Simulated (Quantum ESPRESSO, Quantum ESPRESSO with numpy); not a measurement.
# Band extrema and thermoelectric coefficients of AgCl (Chlorargyrite), part 4 of 4

Aim: where do the bands of AgCl (Chlorargyrite) have their extrema, how heavy are electrons and holes, and what Seebeck coefficient follows?

Quantum ESPRESSO 7.5; DFT LDA, scalar-relativistic, plane waves, PseudoDojo norm-conserving pseudopotentials.

So far, gap on the ground-state mesh (eV): step 2 (a first look on a coarse mesh) 0.612; step 3 (ground state) 0.613.

The database entry behind the starting cell differs from later determinations by our own check (an axis about 1.4 % short against later determinations), so it need not match the best structure at ambient conditions.

## 6. Transport from the interpolated bands

The bands are interpolated by star functions and summed on a fine mesh. With rigid bands and one relaxation time τ, the Seebeck coefficient is free of τ and the conductivities scale with it.

This step: DFT LDA, scalar-relativistic, plane waves, PseudoDojo norm-conserving pseudopotentials (Quantum ESPRESSO with numpy post-processing).

This step gave:

| Quantity | Value |
| --- | --- |
| hole density-of-states mass at 300 K | 5.81 m_e, all valleys |
| electron density-of-states mass at 300 K | 0.245 m_e, all valleys; rough where light |
| gap used | 0.6126 eV |

Rigid bands, constant relaxation time; rows that the mesh does not resolve are left out; x, y and z agree. Transport, by row, the first 40 of 46 rows:

| T (K) | doping (cm^-3, + holes) | mu - E_VBM (eV) | S x (uV/K) | sigma/tau x (1/(Ω m s)) | kappa_e/tau x (W/(m K s)) | S² sigma/tau x (W/(m K² s)) | R_H, B along z (cm³/C) | Lorenz number (1e-8 V²/K²) | conductivity mass (m_e) | minority/majority carriers | mean S with tau ~ 1/DOS (uV/K) |
| --- | --- | --- | --- | --- | --- | --- | --- | --- | --- | --- | --- |
| 300 | -1.00e21 | 1.767 | -9.5 | 7.25e19 | 5.29e14 | 6.51e9 | -0.00613 | 2.43 | 0.389 | 7.30e-31 | -2.2 |
| 300 | -3.00e20 | 1.196 | -18.2 | 2.69e19 | 1.96e14 | 8.88e9 | -0.0207 | 2.43 | 0.315 | 9.50e-21 | -10 |
| 300 | -1.00e20 | 0.9087 | -35.7 | 1.01e19 | 7.19e13 | 1.29e10 | -0.0624 | 2.38 | 0.28 | 1.90e-15 | -22.7 |
| 300 | -3.00e19 | 0.7463 | -77 | 3.19e18 | 2.13e13 | 1.89e10 | -0.208 | 2.23 | 0.265 | 3.40e-12 | -44.6 |
| 300 | -1.00e19 | 0.6705 | -138.1 | 1.08e18 | 6.73e12 | 2.07e10 | -0.625 | 2.07 | 0.26 | 1.90e-10 | -96.9 |
| 300 | -3.00e18 | 0.6207 | -225.4 | 3.31e17 | 1.93e12 | 1.68e10 | -2.08 | 1.94 | 0.255 | 4.40e-9 | -178.9 |
| 300 | -1.00e18 | 0.5867 | -314.8 | 1.11e17 | 6.30e11 | 1.10e10 | -6.22 | 1.89 | 0.254 | 4.90e-8 | -266.1 |
| 300 | -1.00e17 | 0.5246 | -510.7 | 1.11e16 | 6.24e10 | 2.91e9 | -62.2 | 1.87 | 0.253 | 5.40e-6 | -460.8 |
| 300 | 1.00e17 | 0.211 | 926.8 | 4.00e15 | 2.20e10 | 3.44e9 | 51.1 | 1.83 | 0.704 | 5.50e-6 | 869.7 |
| 300 | 1.00e18 | 0.1515 | 728.5 | 4.00e16 | 2.19e11 | 2.12e10 | 5.11 | 1.83 | 0.704 | 5.50e-8 | 676.5 |
| 300 | 3.00e18 | 0.1231 | 633.9 | 1.20e17 | 6.58e11 | 4.82e10 | 1.7 | 1.83 | 0.704 | 6.10e-9 | 581.9 |
| 300 | 1.00e19 | 0.0918 | 530.3 | 4.00e17 | 2.19e12 | 1.12e11 | 0.511 | 1.83 | 0.704 | 5.40e-10 | 478.5 |
| 300 | 3.00e19 | 0.0629 | 436.2 | 1.20e18 | 6.58e12 | 2.28e11 | 0.17 | 1.83 | 0.705 | 5.90e-11 | 384.7 |
| 300 | 1.00e20 | 0.0303 | 334.3 | 3.98e18 | 2.19e13 | 4.44e11 | 0.0508 | 1.84 | 0.709 | 5.00e-12 | 284.1 |
| 300 | 3.00e20 | -0.0024 | 244.6 | 1.18e19 | 6.59e13 | 7.06e11 | 0.0167 | 1.86 | 0.717 | 4.70e-13 | 198.1 |
| 300 | 1.00e21 | -0.0476 | 154.7 | 3.83e19 | 2.18e14 | 9.16e11 | 0.00483 | 1.9 | 0.736 | 2.50e-14 | 122.5 |
| 600 | -3.00e20 | 1.191 | -36.4 | 2.68e19 | 3.82e14 | 3.55e10 | -0.0207 | 2.38 | 0.316 | 3.50e-10 | -17.5 |
| 600 | -1.00e20 | 0.9012 | -70.1 | 9.97e18 | 1.34e14 | 4.90e10 | -0.0624 | 2.24 | 0.283 | 2.90e-7 | -42.2 |
| 600 | -3.00e19 | 0.73 | -136.3 | 3.14e18 | 3.84e13 | 5.84e10 | -0.208 | 2.04 | 0.269 | 2.60e-5 | -92.4 |
| 600 | -1.00e19 | 0.6373 | -215.6 | 1.06e18 | 1.25e13 | 4.95e10 | -0.624 | 1.96 | 0.265 | 4.80e-4 | -165 |
| 600 | -3.00e18 | 0.5622 | -309.4 | 3.25e17 | 4.63e12 | 3.11e10 | -2.06 | 2.37 | 0.262 | 0.0067 | -259.3 |
| 600 | -1.00e18 | 0.5043 | -372 | 1.16e17 | 4.18e12 | 1.61e10 | -5.61 | 5.98 | - | 0.059 | -346.5 |
| 600 | -1.00e17 | 0.4401 | -226.7 | 4.20e16 | 8.65e12 | 2.16e9 | -12.1 | 34.3 | - | 0.68 | -449 |
| 600 | 1.00e17 | 0.4204 | -49.1 | 3.51e16 | 1.02e13 | 84700000 | -10.9 | 48.5 | - | 0.68 | -478.7 |
| 600 | 1.00e18 | 0.3576 | 590.1 | 4.68e16 | 7.86e12 | 1.63e10 | 1.14 | 28 | - | 0.061 | -531.2 |
| 600 | 3.00e18 | 0.3036 | 683.9 | 1.16e17 | 4.08e12 | 5.41e10 | 1.39 | 5.88 | 0.736 | 0.0075 | -324.7 |
| 600 | 1.00e19 | 0.2416 | 608.5 | 3.76e17 | 4.41e12 | 1.39e11 | 0.472 | 1.95 | 0.75 | 6.90e-4 | 300.5 |
| 600 | 3.00e19 | 0.1845 | 516.5 | 1.12e18 | 1.07e13 | 3.00e11 | 0.159 | 1.59 | 0.752 | 7.60e-5 | 450.2 |
| 600 | 1.00e20 | 0.1211 | 413.4 | 3.74e18 | 3.49e13 | 6.39e11 | 0.0477 | 1.55 | 0.753 | 6.70e-6 | 382.5 |
| 600 | 3.00e20 | 0.0612 | 319.7 | 1.12e19 | 1.05e14 | 1.14e12 | 0.0158 | 1.56 | 0.756 | 7.00e-7 | 294.1 |
| 600 | 1.00e21 | -0.0121 | 218.9 | 3.68e19 | 3.53e14 | 1.76e12 | 0.00468 | 1.6 | 0.765 | 5.10e-8 | 200.1 |
| 900 | -3.00e20 | 1.184 | -54.3 | 2.65e19 | 5.52e14 | 7.83e10 | -0.0207 | 2.31 | 0.319 | 1.50e-6 | -26.4 |
| 900 | -1.00e20 | 0.8878 | -100.9 | 9.81e18 | 1.89e14 | 9.99e10 | -0.0624 | 2.14 | 0.287 | 2.10e-4 | -63.1 |
| 900 | -3.00e19 | 0.7024 | -176.1 | 3.11e18 | 6.42e13 | 9.65e10 | -0.205 | 2.29 | 0.274 | 0.0075 | -130.5 |
| 900 | -1.00e19 | 0.595 | -227.6 | 1.17e18 | 5.48e13 | 6.04e10 | -0.538 | 5.22 | - | 0.083 | -205.2 |
| 900 | -3.00e18 | 0.5279 | -182.5 | 6.13e17 | 8.35e13 | 2.04e10 | -0.896 | 15.1 | - | 0.42 | -264.9 |
| 900 | -1.00e18 | 0.5045 | -120.2 | 5.11e17 | 9.83e13 | 7.37e9 | -0.952 | 21.4 | - | 0.74 | -286.9 |
| 900 | -1.00e17 | 0.4938 | -79.9 | 4.77e17 | 1.05e14 | 3.05e9 | -0.939 | 24.4 | - | 0.97 | -297 |
| 900 | 1.00e17 | 0.4914 | -70 | 4.71e17 | 1.06e14 | 2.31e9 | -0.932 | 25.1 | - | 0.97 | -299.2 |
| 900 | 1.00e18 | 0.4808 | -21.7 | 4.47e17 | 1.12e14 | 2.10e8 | -0.883 | 27.8 | - | 0.75 | -309 |

Mean of the diagonal. Seebeck coefficient against p-type doping:

| p-type doping (cm^-3) | 300 K (μV/K) | 600 K (μV/K) | 900 K (μV/K) |
| --- | --- | --- | --- |
| 1.0e17 | 927 | -49.1 | -70 |
| 1.0e18 | 728 | 590 | -21.7 |
| 3.0e18 | 634 | 684 | 98.1 |
| 1.0e19 | 530 | 608 | 400 |
| 3.0e19 | 436 | 516 | 514 |
| 1.0e20 | 334 | 413 | 448 |
| 3.0e20 | 245 | 320 | 357 |
| 1.0e21 | 155 | 219 | 254 |

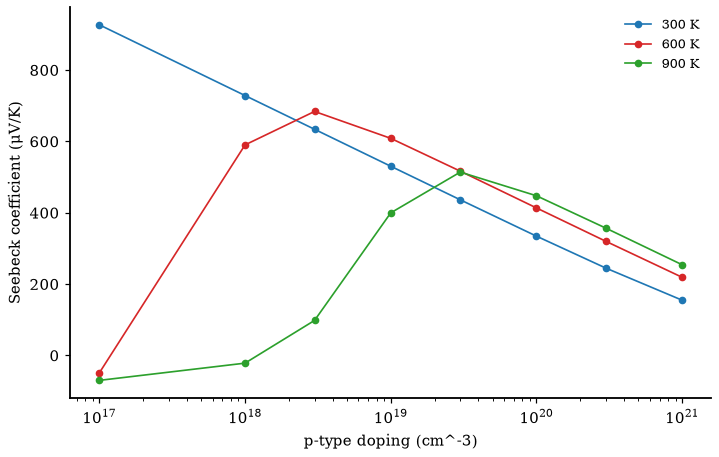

Seebeck coefficient against p-type doping.

Density of states against energy, zero at the valence-band maximum; read off at these points:

| energy (eV) | density of states (states/eV/cell) |
| --- | --- |
| -1.40 | 2.11 |
| -1.30 | 2.2 |
| -1.20 | 2.02 |
| -1.16 | 2.09 |
| -1.00 | 1.94 |
| -0.96 | 1.96 |
| -0.80 | 1.81 |
| -0.66 | 1.80 |
| -0.60 | 1.64 |
| -0.40 | 1.69 |
| -0.20 | 1.56 |
| 0.00 | 0.074 |
| 0.20 | 0 |
| 0.40 | 0 |
| 0.60 | 0 |
| 0.80 | 0.017 |
| 1.00 | 0.028 |
| 1.20 | 0.0360 |
| 1.40 | 0.0420 |
| 1.60 | 0.05 |
| 1.80 | 0.065 |
| 2.00 | 0.078 |

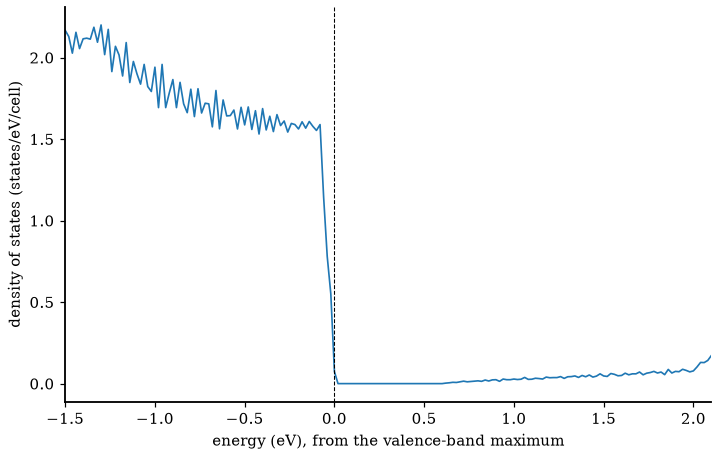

Density of states against energy.

The hot, lightly doped rows show conduction by both carriers. Its onset is set by the gap, which a semilocal level does not get right.

Settings: bands on 20×20×20 points, 1607 star functions (5 a point), sums on 120×120×120; no shift of the gap.

The thermal density-of-states mass of electrons, 0.24 mₑ, agrees with 0.25 mₑ from the curvature and the valley count.

## 7. Outcome

```json
{"gap": "0.613 eV, indirect", "valence-band maximum": "L", "conduction-band minimum": "Γ", "electron masses (mₑ)": "0.246, 0.246, 0.246", "hole valleys": "4", "hole masses along [100], from the top branch down (mₑ)": "5.78, 0.332", "hole masses along [111], from the top branch down (mₑ)": "0.675, 0.492", "Seebeck coefficient at 300 K, n-type 1e19 cm⁻³ (x, y, z)": "-138, -138, -138 µV/K", "Seebeck coefficient at 300 K, p-type 1e19 cm⁻³ (x, y, z)": "530, 530, 530 µV/K"}
```

**Reading.** AgCl (Chlorargyrite) has an indirect gap of 0.61 eV at this level, from L to Γ, with conductivity masses of 0.25 mₑ (from the curvature) for electrons and 0.70 mₑ (thermal average) for holes. The conduction valley is nearly isotropic. The valence top is 2-fold degenerate, so holes have several branches whose masses depend on direction. At 1e20 cm⁻³ and 300 K the power factor over τ is larger for holes, by a factor of 34; equal relaxation times are assumed, which favours heavy bands. At low doping and high temperature, carriers excited across this gap cut the Seebeck coefficient and raise the Lorenz number. Between 1e17 and 1e18 cm⁻³ the Seebeck coefficient of holes falls by 198 µV/K, the (k/e) ln 10 = 198 µV/K a decade of a non-degenerate gas. Semilocal functionals usually give gaps that are too small, and light masses that are too light along with them. Spin–orbit coupling is left out, which can shift and split bands of the heavier elements.

Measured cost of this study's runs, whether or not they are used above (Quantum ESPRESSO's pw.x, LDA, AgCl, 2 atoms, cutoff 86 Ry), all on 8 MPI ranks of Arm Neoverse V2, shared host:

| run | k-mesh | dense mesh | wall time |
| --- | --- | --- | --- |
| SCF | 6×6×6 | – | 2.5 s |
| SCF | 8×8×8 | – | 5 s |
| states at fixed density | 20×20×20 | 20×20×20 | 21 s |
| bands at fixed density | – | – | 10 s |

Each time is that of one step. Some steps read the files of earlier runs, which need not all be listed here.

[Launcher and loader lines and one remark on files are left out of these logs.]

[Logs are printed without paths, hosts, clocks, repeated set-up lines and the standing remarks that a program may print on its own settings, such as how far it seeks lower states.]

[Hosts, paths, dates, database ids (printed as entryN), source tags and the programs' standing remarks are cut or masked in the printed files.]
